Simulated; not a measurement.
## W_B (0) in a 54-atom cell of BP (F-43m)

How does the lattice of BP (F-43m) respond to W_B at charge 0, and which states lie at the filling edge? The model is a cell of 54 host atoms with 1 B taken out and 1 W put in.

Program: an electronic-structure code. Level of theory: plane-wave PAW DFT, r2SCAN; relaxation and single points of a defect supercell. Results are calculated unless marked as measured.

### Step 1. Set-up

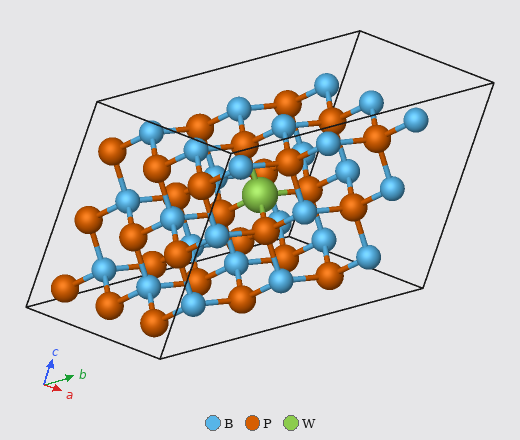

The starting structure, seen slightly off an axis (boron blue, phosphorus orange, tungsten green).

The cell holds 54 atoms: 26 B, 27 P and 1 W. Its edges and angles: a = 9.623 Å, b = 9.623 Å, c = 9.623 Å, α = 60.0°, β = 60.0°, γ = 60.0°. It derives from BP (space group F-43m). Nearest the centre at fractional (0.667, 0.333, 0.667): W47 at 0.00 Å, P22 at 1.96 Å, P40 at 1.96 Å, P24 at 1.96 Å, P28 at 1.96 Å, B41 at 3.21 Å, B35 at 3.21 Å, B29 at 3.21 Å.

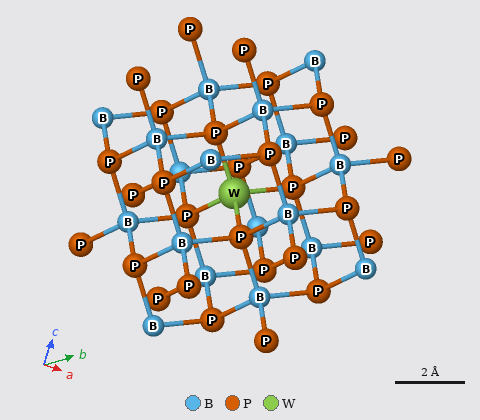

The atoms within 5 Å of the centre.

The host's dielectric constants go in as inputs: 9.31 for the electrons alone, 9.42 with the ions, computed on the host (DFPT, PBEsol, on the r2SCAN cell), and a cell off the functional's own equilibrium shifts the ionic part.

The cell's shortest repeat is 9.6 Å.

The total moment is held at 1 μB.

### Step 2. Geometry, r2SCAN

Each atom starts 0.05 Å or so off its site in a random direction: a symmetric start keeps its symmetry, and would miss off-centre moves and Jahn–Teller distortions. Forces are taken on a 2×2×2 shifted mesh. The electron count is odd, so at least one spin is unpaired; this run locks the moment at 1 μB.

q0_M1.relax/input.yaml

```yaml
crystal:
  lattice:
    - [0.0, 6.80455623, 6.80455623]
    - [6.80455623, 0.0, 6.80455623]
    - [6.80455623, 6.80455623, 0.0]
  atoms:
    - { symbol: B, position: [0.0, 0.0, 0.0] }
    - { symbol: P, position: [0.25, 0.25, 0.25] }
    - { symbol: B, position: [0.0, 0.0, 0.33333333] }
    - { symbol: P, position: [0.25, 0.25, 0.58333333] }
    - { symbol: B, position: [0.0, 0.0, 0.66666667] }
    - { symbol: P, position: [0.25, 0.25, 0.91666667] }
    - { symbol: B, position: [0.0, 0.33333333, 0.0] }
    - { symbol: P, position: [0.25, 0.58333333, 0.25] }
    - { symbol: B, position: [0.0, 0.33333333, 0.33333333] }
    - { symbol: P, position: [0.25, 0.58333333, 0.58333333] }
    - { symbol: B, position: [0.0, 0.33333333, 0.66666667] }
    - { symbol: P, position: [0.25, 0.58333333, 0.91666667] }
    - { symbol: B, position: [0.0, 0.66666667, 0.0] }
    - { symbol: P, position: [0.25, 0.91666667, 0.25] }
    - { symbol: B, position: [0.0, 0.66666667, 0.33333333] }
    - { symbol: P, position: [0.25, 0.91666667, 0.58333333] }
    - { symbol: B, position: [0.0, 0.66666667, 0.66666667] }
    - { symbol: P, position: [0.25, 0.91666667, 0.91666667] }
    - { symbol: B, position: [0.33333333, 0.0, 0.0] }
    - { symbol: P, position: [0.58333333, 0.25, 0.25] }
    - { symbol: B, position: [0.33333333, 0.0, 0.33333333] }
    - { symbol: P, position: [0.58333333, 0.25, 0.58333333] }
    - { symbol: B, position: [0.33333333, 0.0, 0.66666667] }
    - { symbol: P, position: [0.58333333, 0.25, 0.91666667] }
    - { symbol: B, position: [0.33333333, 0.33333333, 0.0] }
    - { symbol: P, position: [0.58333333, 0.58333333, 0.25] }
    - { symbol: B, position: [0.33333333, 0.33333333, 0.33333333] }
    - { symbol: P, position: [0.58333333, 0.58333333, 0.58333333] }
    - { symbol: B, position: [0.33333333, 0.33333333, 0.66666667] }
    - { symbol: P, position: [0.58333333, 0.58333333, 0.91666667] }
    - { symbol: B, position: [0.33333333, 0.66666667, 0.0] }
    - { symbol: P, position: [0.58333333, 0.91666667, 0.25] }
    - { symbol: B, position: [0.33333333, 0.66666667, 0.33333333] }
    - { symbol: P, position: [0.58333333, 0.91666667, 0.58333333] }
    - { symbol: B, position: [0.33333333, 0.66666667, 0.66666667] }
    - { symbol: P, position: [0.58333333, 0.91666667, 0.91666667] }
    - { symbol: B, position: [0.66666667, 0.0, 0.0] }
    - { symbol: P, position: [0.91666667, 0.25, 0.25] }
    - { symbol: B, position: [0.66666667, 0.0, 0.33333333] }
    - { symbol: P, position: [0.91666667, 0.25, 0.58333333] }
    - { symbol: B, position: [0.66666667, 0.0, 0.66666667] }
    - { symbol: P, position: [0.91666667, 0.25, 0.91666667] }
    - { symbol: B, position: [0.66666667, 0.33333333, 0.0] }
    - { symbol: P, position: [0.91666667, 0.58333333, 0.25] }
    - { symbol: B, position: [0.66666667, 0.33333333, 0.33333333] }
    - { symbol: P, position: [0.91666667, 0.58333333, 0.58333333] }
    - { symbol: W, position: [0.66666667, 0.33333333, 0.66666667], spin: 1.0 }
    - { symbol: P, position: [0.91666667, 0.58333333, 0.91666667] }
    - { symbol: B, position: [0.66666667, 0.66666667, 0.0] }
    - { symbol: P, position: [0.91666667, 0.91666667, 0.25] }
    - { symbol: B, position: [0.66666667, 0.66666667, 0.33333333] }
    - { symbol: P, position: [0.91666667, 0.91666667, 0.58333333] }
    - { symbol: B, position: [0.66666667, 0.66666667, 0.66666667] }
    - { symbol: P, position: [0.91666667, 0.91666667, 0.91666667] }
  host:
    repeats: [3, 3, 3]
    atoms:
      - { symbol: B, position: [0.0, 0.0, 0.0] }
      - { symbol: P, position: [0.75, 0.75, 0.75] }
basis:
  ecutwfc: 500
  xc_grid: 2
hamiltonian:
  xc: r2scan
  pseudopotentials: { kind: paw, paw: { folder: soft_1 } }
kpoints:
  mp_grid: { grid: [2, 2, 2], shift: [0.5, 0.5, 0.5] }
magnetization:
  spin_polarized: true
  initial_magnetization: 1
  spin_locking: { lock_magnetization: hard }
scf:
  occupations: { method: fixed }
  max_iter: 80
output:
  forces: true
  charged_corrections:
    epsilon: 9.31
    static_epsilon: 9.42
    defect_position: [0.666667, 0.333333, 0.666667]
relax:
  f_tol: 0.02
  max_steps: 80
  random_displacement: { amplitude: 0.05, seed: 1809 }
checkpoint:
  write: "../q0_M1.relax.run"
  compress: false
  write_wavefunctions: true
  write_every: 100000
```

Command:

```sh
dft run input.yaml --threads 4 --pin off --max-ram 7536MiB --backend cpu --events-out ev --progress --plain --runs-dir out
```

Numbers of over 12 decimals in the logs are rounded to 6 here.

Log:

```text
[... repeated set-up lines and file paths are left out, and long positions are rounded to six places ...]
Warning: This run holds its total moment fixed (magnetization.spin_locking.lock_magnetization: hard) and mixes its density by anderson or broyden (scf.mixing.algorithm, typed or taken by auto). [...]
Engine: dft, aarch64-unknown-linux-gnu
Pseudopotentials: kind: paw
Pseudopotential: B, paw, valence charge 3, recommended cutoff 500 eV (meta_gga), soft_1/B.paw
Pseudopotential: P, paw, valence charge 5, recommended cutoff 500 eV (meta_gga), soft_1/P.paw
Pseudopotential: W, paw, valence charge 14, recommended cutoff 500 eV (meta_gga), soft_1/W.paw
Functional definition: r2SCAN
  parameter k0 = 0.174
  parameter k1 = 0.065
  parameter a1 = 4.9479
  exchange = r2scan_x(k0 = k0, k1 = k1, a1 = a1)
  correlation = r2scan_c
Crystal: 54 atoms, lattice volume = 630.129 Å³
Basis set: ecut = 500 eV, 16049 PW (Γ), exchange–correlation on 144×144×144 points (8 copies of the dense FFT grid, shifted against one another)
Bands: 168, of which v1, the nominal top of the filled ones, is band 114 counted from 1 (113 counted from 0)
Symmetry: 1 space group operations
k-points: 4 of 8 (time reversal used)
Non-local potential: B, projectors of the file, l = 0: 2, l = 1: 2, l = 2: 1
Non-local potential: P, projectors of the file, l = 0: 2, l = 1: 2, l = 2: 1
Non-local potential: W, projectors of the file, l = 0: 3, l = 1: 2, l = 2: 2, l = 3: 1
PAW form: soft (Blöchl's): semilocal exchange-correlation on the pseudo side does not see the compensation charge
PAW frozen core: B, regenerated for the run's functional (the file was generated under x = pbe(κ = 0.804, μ = 0.219515), c = pbe(β = 0.066725))
PAW frozen core: P, regenerated for the run's functional (the file was generated under x = pbe(κ = 0.804, μ = 0.219515), c = pbe(β = 0.066725))
PAW frozen core: W, regenerated for the run's functional (the file was generated under x = pbe(κ = 0.804, μ = 0.219515), c = pbe(β = 0.066725))
PAW one-centre angular grid: B, 302 points (default); XC on 223 of its mesh's 2233 points in the sphere
PAW one-centre angular grid: P, 302 points (default); XC on 160 Gauss nodes
PAW one-centre angular grid: W, 590 points (default); XC on 160 Gauss nodes
Initial density: superposition of atomic densities (chi_scale 0.1, normalization cell)
Starting moments: Σ|m| = 1 μB on 1 of 54 sites
Initial wavefunctions: pseudopotential atomic-orbital guess
Functional: x = r2scan, c = r2scan; τ floored in thin density (d = 2e-4 eV/Å³)
SCF iter   1: F=—  HF=-34989.400210 eV  |F-HF|=—  |Δ(HF+E_count)|=         —  Δρ=4.47e-2 (↑4.30e-2 ↓4.47e-2)  dr2=5.72e1  dr2_τ=1.64e0  dr2_m=2.66e-1  M=1.000 μB ∫|m|=1.047 μB  β_m=1.20  ethr=3.10e-3  ⟨swp⟩=6.9  Hψ=5444  notcnv=0  defer=412
preconditioner: auto → Resta (q_TF=auto, 2.301 Å⁻¹)  ε∞=4.6  [insulator: Δε(μ)=0.187 eV  Ē_g=11.559 eV  n_scr=136 (ndim 8)  ℏωp=21.9 eV  f_vac=0.000  ε∞_Penn≈4.6]
spin=Collinear: Resta preconditioning applied to the charge; magnetization (m = ρ↑ − ρ↓) channel mixes plain (no charge-response kernel on spin).
SCF iter   2: F=—  HF=-34981.763681 eV  |F-HF|=—  |Δ(HF+E_count)|=    7.64e0  Δρ=3.00e-2 (↑3.00e-2 ↓2.98e-2)  dr2=2.31e1  dr2_τ=9.44e-2  dr2_m=1.42e-2  M=1.000 μB ∫|m|=1.070 μB  β_m=1.20  ethr=3.10e-3  ⟨swp⟩=3.1  Hψ=2129  notcnv=0  defer=410  κ⁻¹=1.0e0(r=1)
SCF iter   3: F=—  HF=-34978.898438 eV  |F-HF|=—  |Δ(HF+E_count)|=    2.87e0  Δρ=1.41e-2 (↑1.41e-2 ↓1.41e-2)  dr2=4.74e0  dr2_τ=2.24e-2  dr2_m=8.36e-3  M=1.000 μB ∫|m|=1.186 μB  β_m=1.20  ethr=3.10e-3  ⟨swp⟩=3.0  Hψ=1815  notcnv=0  defer=417  κ⁻¹=1.0e-1(r=2)
SCF iter   4: F=—  HF=-34978.497608 eV  |F-HF|=—  |Δ(HF+E_count)|=   4.01e-1  Δρ=5.77e-3 (↑5.77e-3 ↓5.74e-3)  dr2=8.51e-1  dr2_τ=4.66e-3  dr2_m=1.97e-3  M=1.000 μB ∫|m|=1.173 μB  β_m=1.20  ethr=2.09e-3  ⟨swp⟩=3.0  Hψ=2305  notcnv=0  defer=411  κ⁻¹=2.6e-2(r=3)
SCF iter   5: F=—  HF=-34978.479387 eV  |F-HF|=—  |Δ(HF+E_count)|=   1.82e-2  Δρ=2.56e-3 (↑2.56e-3 ↓2.55e-3)  dr2=1.84e-1  dr2_τ=5.91e-4  dr2_m=3.65e-4  M=1.000 μB ∫|m|=1.138 μB  β_m=1.20  ethr=3.75e-4  ⟨swp⟩=2.5  Hψ=980  notcnv=0  defer=420  κ⁻¹=2.8e-3(r=4)
SCF iter   6: F=—  HF=-34978.484763 eV  |F-HF|=—  |Δ(HF+E_count)|=   5.38e-3  Δρ=9.14e-4 (↑9.14e-4 ↓8.51e-4)  dr2=1.30e-2  dr2_τ=2.51e-4  dr2_m=3.16e-4  M=1.000 μB ∫|m|=1.135 μB  β_m=1.20  ethr=8.11e-5  ⟨swp⟩=3.0  Hψ=1975  notcnv=0  defer=420  κ⁻¹=6.0e-4(r=5)
SCF iter   7: F=—  HF=-34978.487827 eV  |F-HF|=—  |Δ(HF+E_count)|=   3.06e-3  Δρ=5.44e-4 (↑5.44e-4 ↓5.34e-4)  dr2=3.87e-3  dr2_τ=9.65e-5  dr2_m=9.45e-6  M=1.000 μB ∫|m|=1.137 μB  β_m=1.20  ethr=5.74e-6  ⟨swp⟩=3.1  Hψ=1898  notcnv=0  defer=420  κ⁻¹=4.6e-5(r=6)
SCF iter   8: F=—  HF=-34978.489616 eV  |F-HF|=—  |Δ(HF+E_count)|=   1.79e-3  Δρ=2.06e-4 (↑2.02e-4 ↓2.06e-4)  dr2=4.97e-4  dr2_τ=1.48e-5  dr2_m=5.05e-6  M=1.000 μB ∫|m|=1.137 μB  β_m=1.20  ethr=1.70e-6  ⟨swp⟩=3.0  Hψ=2214  notcnv=0  defer=420  κ⁻¹=1.2e-5(r=7)
SCF iter   9: F=—  HF=-34978.489955 eV  |F-HF|=—  |Δ(HF+E_count)|=   3.39e-4  Δρ=7.73e-5 (↑7.73e-5 ↓7.59e-5)  dr2=9.43e-5  dr2_τ=7.66e-7  dr2_m=9.66e-7  M=1.000 μB ∫|m|=1.137 μB  β_m=1.20  ethr=2.19e-7  ⟨swp⟩=3.0  Hψ=1861  notcnv=0  defer=420  κ⁻¹=2.2e-6(r=8)
SCF iter  10: F=—  HF=-34978.489997 eV  |F-HF|=—  |Δ(HF+E_count)|=   4.15e-5  Δρ=2.27e-5 (↑2.27e-5 ↓1.90e-5)  dr2=7.34e-6  dr2_τ=1.29e-7  dr2_m=2.94e-7  M=1.000 μB ∫|m|=1.137 μB  β_m=1.20  ethr=4.41e-9  ⟨swp⟩=3.0  Hψ=4525  notcnv=0  κ⁻¹=7.2e-7(r=8)
SCF iter  11: F=—  HF=-34978.489998 eV  |F-HF|=—  |Δ(HF+E_count)|=   1.43e-6  Δρ=9.43e-6 (↑9.43e-6 ↓9.23e-6)  dr2=1.44e-6  dr2_τ=5.76e-8  dr2_m=6.55e-8  M=1.000 μB ∫|m|=1.136 μB  β_m=1.20  ethr=3.23e-9  ⟨swp⟩=4.0  Hψ=3414  notcnv=0  κ⁻¹=4.8e-7(r=8)
SCF iter  12: F=-34978.489998 eV  HF=-34978.489998 eV  |F-HF|=2.46e-7  |Δ(HF+E_count)|=   1.75e-7  Δρ=5.44e-6 (↑4.62e-6 ↓5.44e-6)  dr2=4.42e-7  dr2_τ=1.74e-8  dr2_m=6.93e-9  M=1.000 μB ∫|m|=1.136 μB  ethr=6.35e-10  ⟨swp⟩=4.0  Hψ=3200  notcnv=0
SCF 1 converged in 12 iterations: F = -34978.489998 eV  dr2 = 4.42e-7
  greatest PAW one-centre occupation: 1.000 electrons in one spin orbital (limit 2), on the W atom at site 46 (counted from 0), in its partial waves of l = 0
relax step   1: F+E_penalty+E_count = -34978.48999763 eV  Δ(F+E_penalty+E_count) = +0.000e0 eV  max|allowed force component| = 8.958e0 eV/Å  Δτ_max = 0.0000 Å  (12 SCF iters, dr2 threshold 1.00e-5 eV, accepted)
[... the SCF cycles and remarks between the steps are left out from here to the last step ...]
[...]
relax step   8: F+E_penalty+E_count = -34986.11019243 eV  Δ(F+E_penalty+E_count) = -8.339e-8 eV  max|allowed force component| = 1.337e-2 eV/Å  Δτ_max = 0.0000 Å  (3 SCF iters, accepted)
relax step   9: F+E_penalty+E_count = -34986.11024506 eV  Δ(F+E_penalty+E_count) = -5.263e-5 eV  max|allowed force component| = 3.580e-3 eV/Å  Δτ_max = 0.0012 Å  (8 SCF iters, accepted)
SCF iter   1: F=—  HF=-34986.110242 eV  |F-HF|=—  |Δ(HF+E_count)|=         —  Δρ=2.09e-5 (↑2.08e-5 ↓2.09e-5)  dr2=6.23e-6  dr2_τ=5.47e-6  dr2_m=4.57e-7  M=1.000 μB ∫|m|=1.226 μB  β_m=1.20  ethr=2.76e-8  ⟨swp⟩=5.0  Hψ=2704  notcnv=0  defer=420
SCF iter   2: F=—  HF=-34986.110252 eV  |F-HF|=—  |Δ(HF+E_count)|=   9.43e-6  Δρ=1.71e-5 (↑1.41e-5 ↓1.71e-5)  dr2=3.97e-6  dr2_τ=2.40e-8  dr2_m=9.38e-8  M=1.000 μB ∫|m|=1.226 μB  β_m=1.20  ethr=2.75e-9  ⟨swp⟩=2.1  Hψ=2317  notcnv=0  defer=420  κ⁻¹=1.0e0(r=1)
SCF iter   3: F=—  HF=-34986.110252 eV  |F-HF|=—  |Δ(HF+E_count)|=   4.41e-7  Δρ=1.47e-5 (↑1.01e-5 ↓1.47e-5)  dr2=2.55e-6  dr2_τ=1.37e-8  dr2_m=6.92e-8  M=1.000 μB ∫|m|=1.226 μB  β_m=1.20  ethr=1.75e-9  ⟨swp⟩=2.6  Hψ=1869  notcnv=0  defer=420  κ⁻¹=8.0e-2(r=2)
SCF iter   4: F=—  HF=-34986.110253 eV  |F-HF|=—  |Δ(HF+E_count)|=   4.70e-7  Δρ=1.24e-5 (↑7.81e-6 ↓1.24e-5)  dr2=1.86e-6  dr2_τ=5.43e-9  dr2_m=3.58e-8  M=1.000 μB ∫|m|=1.226 μB  β_m=1.20  ethr=1.12e-9  ⟨swp⟩=3.0  Hψ=1876  notcnv=0  defer=420  κ⁻¹=2.7e-3(r=3)
SCF iter   5: F=—  HF=-34986.110253 eV  |F-HF|=—  |Δ(HF+E_count)|=   9.44e-8  Δρ=4.06e-6 (↑4.06e-6 ↓3.50e-6)  dr2=2.92e-7  dr2_τ=1.75e-9  dr2_m=4.16e-9  M=1.000 μB ∫|m|=1.226 μB  β_m=1.20  ethr=8.20e-10  ⟨swp⟩=3.5  Hψ=1903  notcnv=0  defer=420  κ⁻¹=9.5e-4(r=4)
SCF iter   6: F=—  HF=-34986.110253 eV  |F-HF|=—  |Δ(HF+E_count)|=   1.90e-8  Δρ=2.29e-6 (↑1.99e-6 ↓2.29e-6)  dr2=5.59e-8  dr2_τ=9.84e-10  dr2_m=6.73e-9  M=1.000 μB ∫|m|=1.226 μB  β_m=1.20  ethr=4.41e-11  ⟨swp⟩=3.0  Hψ=4366  notcnv=0  κ⁻¹=8.4e-4(r=5)
SCF iter   7: F=—  HF=-34986.110253 eV  |F-HF|=—  |Δ(HF+E_count)|=   4.71e-8  Δρ=1.14e-6 (↑8.39e-7 ↓1.14e-6)  dr2=1.17e-8  dr2_τ=1.61e-10  dr2_m=1.04e-9  M=1.000 μB ∫|m|=1.226 μB  β_m=1.20  ethr=2.46e-11  ⟨swp⟩=5.8  Hψ=3724  notcnv=0  κ⁻¹=5.0e-4(r=6)
SCF iter   8: F=-34986.110253 eV  HF=-34986.110253 eV  |F-HF|=8.22e-10  |Δ(HF+E_count)|=   3.82e-9  Δρ=4.55e-7 (↑4.46e-7 ↓4.55e-7)  dr2=3.37e-9  dr2_τ=2.49e-11  dr2_m=3.50e-11  M=1.000 μB ∫|m|=1.226 μB  ethr=5.17e-12  ⟨swp⟩=4.9  Hψ=3243  notcnv=0
SCF 10 converged in 8 iterations: F = -34986.110253 eV  dr2 = 3.37e-9
relax step  10: F+E_penalty+E_count = -34986.11025270 eV  Δ(F+E_penalty+E_count) = -7.640e-6 eV  max|allowed force component| = 1.633e-3 eV/Å  Δτ_max = 0.0005 Å  (8 SCF iters, accepted)
NSCF: frozen V_eff on 4 k-points
the band table was solved once a step of the walk had ended and its energy, with any forces and stress, was formed, with the checks that follow a solve (8080 applications of the Hamiltonian). They found nothing against the state; [...]
iter 1 solved again at ethr=1.48e-12 eV; its pass at ethr=3.10e-3 eV (dr2=3.35e-9 eV) is discarded
SCF iter   1: F=—  HF=-34986.110253 eV  |F-HF|=—  |Δ(HF+E_count)|=         —  Δρ=4.55e-7 (↑4.44e-7 ↓4.55e-7)  dr2=3.35e-9  dr2_τ=2.48e-11  dr2_m=3.47e-11  M=1.000 μB ∫|m|=1.226 μB  β_m=1.20  ethr=1.48e-12  ⟨swp⟩=2.2  Hψ=4634  notcnv=0
SCF iter   2: F=-34986.110253 eV  HF=-34986.110253 eV  |F-HF|=7.35e-10  |Δ(HF+E_count)|=  4.73e-10  Δρ=3.31e-7 (↑3.31e-7 ↓3.26e-7)  dr2=1.82e-9  dr2_τ=1.12e-11  dr2_m=1.44e-12  M=1.000 μB ∫|m|=1.226 μB  ethr=1.48e-12  ⟨swp⟩=2.0  Hψ=2284  notcnv=0
SCF 11 converged in 2 iterations: F = -34986.110253 eV  dr2 = 1.82e-9
NSCF: frozen V_eff on 4 k-points
the band table was solved once a step of the walk had ended and its energy, with any forces and stress, was formed, with the checks that follow a solve (4954 applications of the Hamiltonian). They found nothing against the state; [...]
SCF converged after 2 iterations
Stability not checked: this state was not tested for a lower state beside it, because the mixer in use, unlike msr1, does not test its closes by its own steps (another_mixer; see scf.mixing.algorithm and scf.lower_state_search)
Magnetization: 1.0000 μB (114.0000 up, 113.0000 down)
Absolute magnetization: 1.2291 μB (∫|ρ↑−ρ↓|, with the PAW one-centre terms)
Spin contamination: 0.0269 ħ² per cell (⟨S²⟩ above its minimum at these occupations)
Per-site moments (μB) at R_I (Å): [(-2.0050611842281927e-5, 0.808400), (0.00327509, 0.794922), (-0.000175301, 0.808358), [... 51 left out ...]
Free energy (F): -34986.110253 eV
Harris-Foulkes:  -34986.110253 eV  (|F-HF|=7.35e-10)
Internal energy: -34986.110253 eV  (E = F + TS)
E sigma→0 (E₀):  -34986.110253 eV
Fermi energy:    10.495953 (↑ 10.152678, ↓ 10.495953) eV
--- Per-component energies (eV) ---
  E_band       = 343.395036
  E_kinetic    = 3668.200960
  E_local      = -3010.237923  (includes V_loc(G=0)·N_el)
  E_nonlocal   = 1022.822395
  E_hartree    = 1066.419972
  E_xc         = -2969.534514
  E_vxc        = -3169.245266  (∫ρ·V_xc dr)
  E_paw        = -25962.989932  (= ΣΔE_a)
  E_vpaw       = -446.777303  (= ΣTr[D̂ρ^β])
  E_aug_tail   = 0.000076  (compensation charges beyond the density's cutoff)
  E_vtau       = 145.792128  (kinetic-family band-sum trace: ∫τ·v_τ [+ j·A + Jᵃ·Aᵃ] dr)
  E_ewald      = -8797.270894
  E_core_change = -3.520392  (= ΣΔE_core)
  E_smearing   = -0.000000  (= −TS)
  E_closure    = 0.000000  (closes the sum)
  Σ components = -34986.110253   (vs F -34986.110253, Δ=0.00e0)
--- Forces (eV/Å), atoms counted from 1 ---
  atom   1  B     -0.00027337    -0.00016993    -0.00027327
  atom   2  P     -0.00038926    -0.00081541    -0.00040004
  [... 19 atoms left out ...]
  atom  22  P     -0.00015429    -0.00051677     0.00059838
  [... 1 atom left out ...]
  atom  24  P     -0.00091055    -0.00026133    -0.00101237
  atom  25  B      0.00089551     0.00106487    -0.00037126
  [... 2 atoms left out ...]
  atom  28  P      0.00095374     0.00053453     0.00026702
  atom  29  B      0.00041767     0.00083696    -0.00016936
  [... 5 atoms left out ...]
  atom  35  B      0.00000883     0.00018175    -0.00079248
  [... 4 atoms left out ...]
  atom  40  P     -0.00041809     0.00106021    -0.00064339
  atom  41  B     -0.00010550     0.00009036    -0.00047361
  [... 3 atoms left out ...]
  atom  45  B      0.00018303     0.00085312     0.00040449
  [... 1 atom left out ...]
  atom  47  W     -0.00012449    -0.00078213    -0.00047234
  [... 7 atoms left out ...]
  max |Σ_I F_I| component: 2.53e-3 eV/Å
--- Band table (eV; the first three rows and the last of 8) ---
  k-point 0 ↑: bands = ["-64.4320", "-28.4975", "-28.4832", "-28.2885", [... 160 left out ...] "16.1125", "16.4470", "16.5982", "16.6259"]
  k-point 1 ↑: bands = ["-64.4320", "-28.4975", "-28.4832", "-28.2885", [... 160 left out ...] "15.9856", "16.0488", "16.1613", "16.2457"]
  [... further k-points left out ...]
--- Relaxed structure (10 steps of the walk, 10 accepted, 0 SCFs on fresh bases) ---
  F+E_penalty+E_count = -34986.11025270 eV   max|allowed force component| = 1.633e-3 eV/Å
  atoms:
    - { symbol: B, position: [0.000501, -0.000391, 0.000685] }
    - { symbol: P, position: [0.249643, 0.250235, 0.249962] }
    [... 19 atoms left out ...]
    - { symbol: P, position: [0.571687, 0.237574, 0.571713] }
    [... 1 atom left out ...]
    - { symbol: P, position: [0.573365, 0.239508, 0.948314] }
    - { symbol: B, position: [0.328694, 0.333312, 0.004716] }
    [... 2 atoms left out ...]
    - { symbol: P, position: [0.573368, 0.614167, 0.573613] }
    - { symbol: B, position: [0.327940, 0.333419, 0.667516] }
    [... 5 atoms left out ...]
    - { symbol: B, position: [0.328693, 0.670632, 0.667403] }
    [... 4 atoms left out ...]
    - { symbol: P, position: [0.948628, 0.239590, 0.573689] }
    - { symbol: B, position: [0.667301, -0.006107, 0.668106] }
    [... 3 atoms left out ...]
    - { symbol: B, position: [0.667287, 0.333993, 0.328025] }
    [... 1 atom left out ...]
    - { symbol: W, position: [0.665932, 0.331330, 0.665480] }
    [... 7 atoms left out ...]
```

Run time: 12 min. Hardware: 4 threads of Arm Neoverse V1, shared host; peak memory 3.7 GiB.

(Continued in part 2 of 2.)

[Logs are printed without paths, hosts, clocks, repeated set-up lines and the standing remarks that a program may print on its own settings, such as how far it seeks lower states.]

[Hosts, paths, dates, database ids (printed as entryN), source tags and the programs' standing remarks are cut or masked in the printed files.]

[A defect's name tells the site on which it was built; relaxed atoms can leave that site.]

[For some hosts the program warned that the k-mesh of the response run may be too coarse for force constants and the static dielectric constant; such warnings are not shown here.]
